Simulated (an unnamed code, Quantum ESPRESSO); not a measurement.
# One crystal, two programs: phonons of Sc

Sc, hexagonal, space group P6₃/mmc (No. 194); a = 3.319 Å and c = 5.161 Å. All runs use PBE.

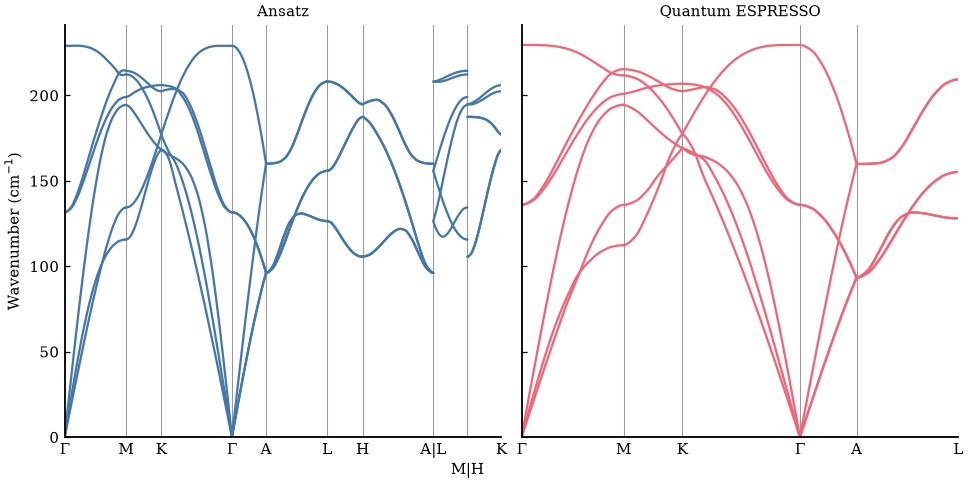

| branch at K | unnamed code (cm⁻¹) | Quantum ESPRESSO (cm⁻¹) |
| --- | --- | --- |
| 1 | 168 | 169 |
| 2 | 168 | 169 |
| 3 | 177 | 177 |
| 4 | 177 | 177 |
| 5 | 202 | 202 |
| 6 | 206 | 207 |

At the labelled points that lie on all the meshes, no frequency differs by more than 4.4 cm⁻¹, or 1.9 % of the highest one. Besides the program, at least the pseudopotentials, the smearing and the cutoffs differ between the runs.

Values given without a source come from calculations.

Wall times in the study that this comes from, which may hold more runs than are used here (PBE, Sc, 2 atoms, k-mesh 9×9×6), on shared hosts:

| program | run | cutoff | q-mesh | dense mesh | hardware | wall time |
| --- | --- | --- | --- | --- | --- | --- |
| unnamed code | DFPT phonons and electron-phonon coupling | 420 eV | 3×3×2 | 18×18×8 | 4 threads of Arm Neoverse V2 | 2.5 min |

Each time is that of one step. Some steps read the files of earlier runs, which need not all be listed here.

[This study's Quantum ESPRESSO runs used version 7.5.]
